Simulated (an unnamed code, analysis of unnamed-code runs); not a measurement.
# The vacancy V_S (site 2) in Li9S3N (Pm-3m) at charge 0, part 2 of 2

Aim: the structure, spin and electronic states of V_S (site 2) in Li9S3N (Pm-3m) with charge 0. The model is a cell of 78 host atoms with 1 S taken out.

unnamed code; plane-wave PAW DFT, LDA; relaxation and single points of a defect supercell.

So far: Starting point; Relaxation, LDA.

## 3. Single point on the relaxed structure

Level of this step: plane-wave PAW DFT, LDA; single point of a neutral defect supercell on the structure relaxed with LDA (unnamed code).

Defect states can disperse in a cell of this size, so the energy is taken again at a 2×2×2 shifted mesh, on the relaxed structure. This run also reports how far each state near the gap is spread.

The sampling is now a 2×2×2 shifted mesh.

File q0.point/input.yaml:

```yaml
crystal:
  checkpoint: "../q0.relax_smeared.run"
  host: checkpoint
basis:
  ecutwfc: 420
  xc_grid: 2
hamiltonian:
  xc: lda
kpoints:
  mp_grid: { grid: [2, 2, 2], shift: [0.5, 0.5, 0.5] }
scf:
  occupations: { method: fermi_dirac, width: 0.01 }
  max_iter: 100
output:
  forces: true
  eigenvalues: true
  charged_corrections:
    epsilon: 4.54
    static_epsilon: 11.18
    defect_position: [0.666667, 0.833333, 0.5]
  eigenstates: { localisation: true }
  populations: true
  band_densities: [{ bands: [v1, v1] }, { bands: [c1, c1] }]
  write_density: true
  write_potential: true
  volumetric_format: npy
checkpoint:
  write: "../q0.point.run"
  compress: false
  write_wavefunctions: false
  write_every: 100000
```

The run is started by

```
$ dft run input.yaml --threads 4 --pin off --max-ram 7536MiB --backend cpu --events-out ev --progress --plain --runs-dir out
```

Numbers of over 12 decimals in the logs are rounded to 6 here.

What it wrote:

```text
[...]
crystal.checkpoint: the structure is that of <dir>, a `relax` run, at its step 6: its result, under lda at a charge of 0 e; 77 atoms read, 0 with a starting moment; no density is read with it (checkpoint.read); crystal.structure_sha256 for this input is
[...]
Crystal: 77 atoms, lattice volume = 927.642 Å³
Basis set: ecut = 420 eV, 18037 PW (Γ), exchange–correlation on 162×108×144 points (8 copies of the dense FFT grid, shifted against one another)
Bands: 224, of which v1, the nominal top of the filled ones, is band 147 counted from 1 (146 counted from 0)
Symmetry: 1 space group operations
[...]
k-points: 4 of 8 (time reversal used)
[...]
SCF iter   1: F=—  HF=-27998.221270 eV  |F-HF|=—  |Δ(HF+E_count)|=         —  Δρ=8.31e-3  dr2=6.80e-1  ethr=1.77e-3  ⟨swp⟩=7.0  Hψ=4262  notcnv=0  defer=182
[...]
SCF iter   7: F=-27997.787756 eV  HF=-27997.787756 eV  |F-HF|=3.29e-8  |Δ(HF+E_count)|=   6.97e-8  Δρ=1.84e-6  dr2=4.81e-8  ethr=3.40e-11  ⟨swp⟩=18.2  Hψ=7106  notcnv=0
SCF 1 converged in 7 iterations: F = -27997.787756 eV  dr2 = 4.81e-8
[...]
SCF converged after 7 iterations
Free energy (F): -27997.787756 eV
[...]
Internal energy: -27997.787756 eV  (E = F + TS)
E sigma→0 (E₀):  -27997.787756 eV
Fermi energy:    5.876937 eV
[...]
--- Forces (eV/Å), atoms counted from 1 ---
  atom   1  Li    -0.01124319    -0.00613338    -0.07300992
  atom   2  Li     0.00862971     0.00631403    -0.07175458
  atom   3  Li    -0.07787370     0.07715108     0.11310659
  [... 5 atoms left out ...]
  atom   9  Li    -0.07091250    -0.06742296     0.10066565
  [... 11 atoms left out ...]
  atom  21  Li     0.00227570     0.00059270     0.08527532
  [... 2 atoms left out ...]
  atom  24  Li     0.06608315    -0.07617405     0.11288803
  [... 1 atom left out ...]
  atom  26  Li     0.06879899     0.07450153     0.10182898
  [... 17 atoms left out ...]
  atom  44  Li     0.07097981     0.07133206    -0.10112044
  [... 6 atoms left out ...]
  atom  51  Li     0.07934354    -0.07766095    -0.11215990
  [... 2 atoms left out ...]
  atom  54  Li    -0.06498219     0.07613321    -0.11301392
  [... 2 atoms left out ...]
  atom  57  Li    -0.07432999    -0.07070345    -0.10378205
  [... 2 atoms left out ...]
  atom  60  Li    -0.00128104     0.00163089    -0.08160943
  [... 17 atoms left out ...]
  max |Σ_I F_I| component: 8.83e-7 eV/Å
--- Band table (eV) ---
[...]
[... further k-points left out ...]
--- Löwdin populations: 77 sites ---
  site symbol       q [e]
     0     Li      2.3609
     1     Li      2.3609
     2     Li      2.4230
  [... 5 atoms left out ...]
     8     Li      2.4268
  [... 11 atoms left out ...]
    20     Li      2.4106
  [... 2 atoms left out ...]
    23     Li      2.4236
  [... 1 atom left out ...]
    25     Li      2.4264
  [... 17 atoms left out ...]
    43     Li      2.4262
  [... 6 atoms left out ...]
    50     Li      2.4229
  [... 2 atoms left out ...]
    53     Li      2.4237
  [... 2 atoms left out ...]
    56     Li      2.4259
  [... 2 atoms left out ...]
    59     Li      2.4106
  [... 17 atoms left out ...]
  spilling = 0.017675 (of n_electrons = 294.000000)
--- Band densities, each state counted as filled ---
  window                                       electrons  max residual (eV)  cut levels
  bands: [v1, v1]                               2.000000             3.3e-9           0
  bands: [c1, c1]                               2.000000             2.2e-4           0
```

Elapsed: 43 s, on 4 threads of Intel Xeon 6975P-C (Granite Rapids), shared host; peak memory 3.7 GiB; 2.6 min of CPU time.

In the SCF lines HF is the Harris–Foulkes energy and dr2 the Hartree energy of the density residual, in eV; the loop may stop once dr2 is under the threshold and the program's other checks hold. Hψ counts applications of the Hamiltonian.

Under LDA at a 2×2×2 shifted mesh the largest force component on this structure is 0.11 eV/Å, so it isn't at rest in these settings.

From eigenstates.tsv, first k-point; energies on the run's zero. The participation number counts the atoms that a state is spread over, of 77; bands count from 0.

| spin | band | energy (eV) | occupation | participation | largest share on | share |
| --- | --- | --- | --- | --- | --- | --- |
| both | 141 | 3.368 | 2.00 | 16.1 | N39 | 0.13 |
| both | 142 | 3.389 | 2.00 | 10.8 | N38 | 0.20 |
| both | 143 | 3.390 | 2.00 | 15.8 | N39 | 0.14 |
| both | 144 | 3.413 | 2.00 | 16.4 | N77 | 0.16 |
| both | 145 | 3.459 | 2.00 | 20.9 | N76 | 0.09 |
| both | 146 | 5.095 | 2.00 | 16.9 | Li54 | 0.08 |
| both | 147 | 6.841 | 0.00 | 68.8 | Li54 | 0.02 |
| both | 148 | 6.966 | 0.00 | 65.9 | Li26 | 0.03 |
| both | 149 | 7.207 | 0.00 | 53.2 | Li24 | 0.04 |
| both | 150 | 7.259 | 0.00 | 32.2 | Li21 | 0.07 |
| both | 151 | 7.421 | 0.00 | 59.9 | Li20 | 0.04 |

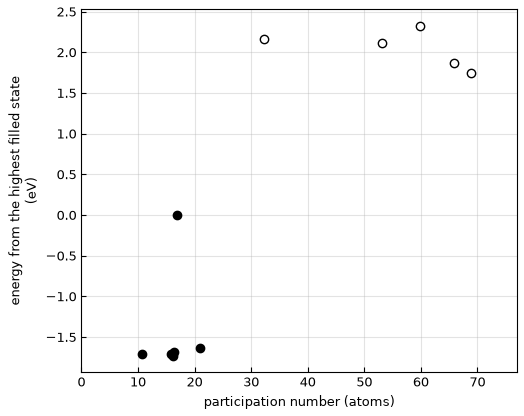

States next to the filling edge at the first k-point: energy against spread. Filled marks are occupied, open marks empty.

Under LDA at the first k-point of a 2×2×2 shifted mesh, the highest filled state is spread over 17 of 77 atoms, and the lowest empty one, 1.75 eV above it, is spread over 69 of 77 atoms.

Löwdin populations of the atoms near the centre, and their excess over far atoms of the same element, which can also hold differences between inequivalent host sites (the log counts sites from 0):

| atom | distance from the centre (Å) | electrons | excess |
| --- | --- | --- | --- |
| Li9 | 2.45 | 2.427 | 0.066 |
| Li57 | 2.46 | 2.426 | 0.065 |
| Li26 | 2.46 | 2.426 | 0.066 |
| Li44 | 2.46 | 2.426 | 0.066 |
| Li54 | 2.47 | 2.424 | 0.063 |
| Li3 | 2.48 | 2.423 | 0.062 |
| Li24 | 2.48 | 2.424 | 0.063 |
| Li51 | 2.48 | 2.423 | 0.062 |

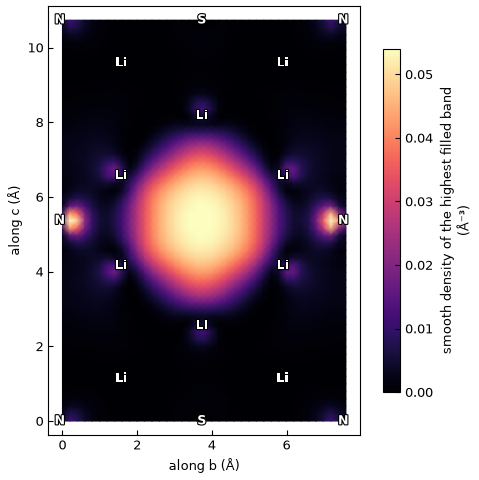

Smooth density of the highest filled band in the bc plane at fractional x = 0.667, through the centre, with atoms of Li and S and N within 0.45 Å of it.

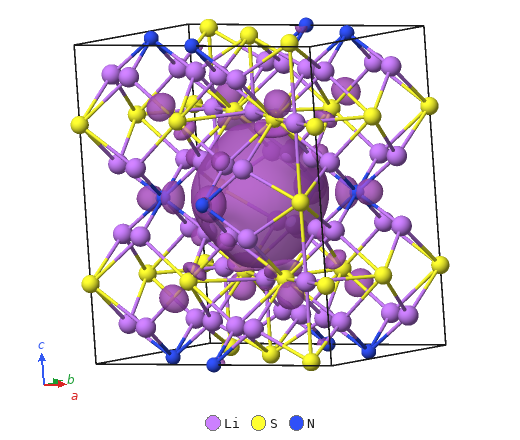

Surface of smooth density of the highest filled band = 0.007 Å⁻³, which holds about 70 % of the integral of its size.

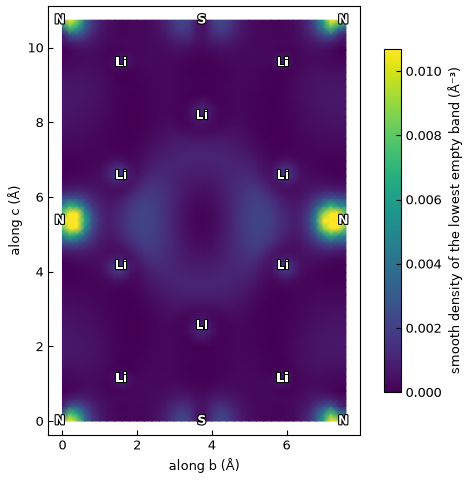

Smooth density of the lowest empty band in the bc plane at fractional x = 0.667, through the centre, with atoms of Li and S and N within 0.45 Å of it.

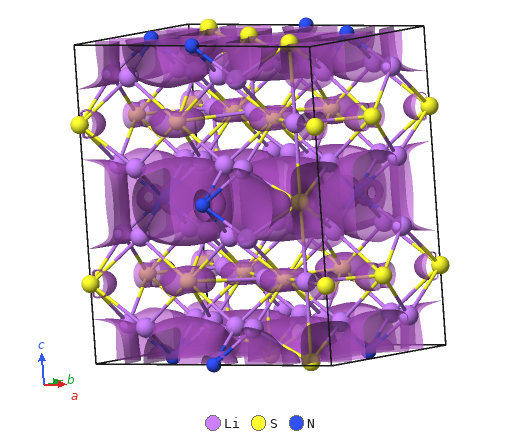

Surface of smooth density of the lowest empty band = 0.0031 Å⁻³, which holds about 70 % of the integral of its size.

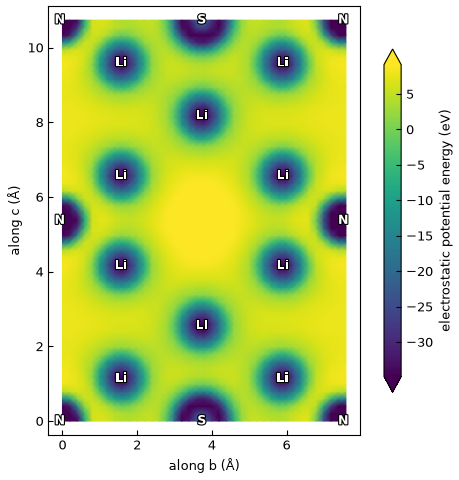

Electrostatic potential energy in the bc plane at fractional x = 0.667, through the centre, with atoms of Li and S and N within 0.45 Å of it. With pseudopotentials it is smooth inside the atoms' cores, unlike the true potential.

## 4. Summary of results

* charge: 0
* total moment: none, the run has no spin polarisation
* energy gained in the first finished relaxation of this state as set up: 0.25 eV, from the randomly displaced start
* largest displacement from the ideal sites: 0.13 Å
* atoms nearest to the centre: Li 2.45, Li 2.46, Li 2.46, Li 2.46, Li 2.47, Li 2.48, Li 2.48, Li 2.48 Å
* highest filled state at the first k-point: spread over 17 of 77 atoms
* lowest empty state at the first k-point: 1.75 eV above it, spread over 69 of 77 atoms

**Reading.** At charge 0 the cell relaxes by 0.25 eV from its start (a figure that depends in part on that start) in its first finished relaxation; after the last one (LDA) atoms stand up to 0.13 Å from the ideal sites; at the first k-point the highest filled state is spread over 17 of 77 atoms and the lowest empty one lies 1.75 eV above it. place-levels (LDA) holds charge 0 at 0 μB, and puts (+1/0) at 1.25 eV above the valence top, with a gap of 2.35 eV. The energy fell by 0.248 eV from the randomly displaced start; against the sites as typed, Li21 ends farthest off, by 0.13 Å, once the mean shift is taken out. Keep in mind: the images are only 7.6 Å apart; LDA makes the gap too small and tends to spread out bound carriers; force components of up to 0.11 eV/Å remain in a run at the final settings.

[Logs are printed without paths, hosts, clocks, repeated set-up lines and the standing remarks that a program may print on its own settings, such as how far it seeks lower states.]

[Hosts, paths, dates, database ids (printed as entryN), source tags and the programs' standing remarks are cut or masked in the printed files.]

[A defect's name tells the site on which it was built; relaxed atoms can leave that site.]

[For some hosts the program warned that the k-mesh of the response run may be too coarse for force constants and the static dielectric constant; such warnings are not shown here.]
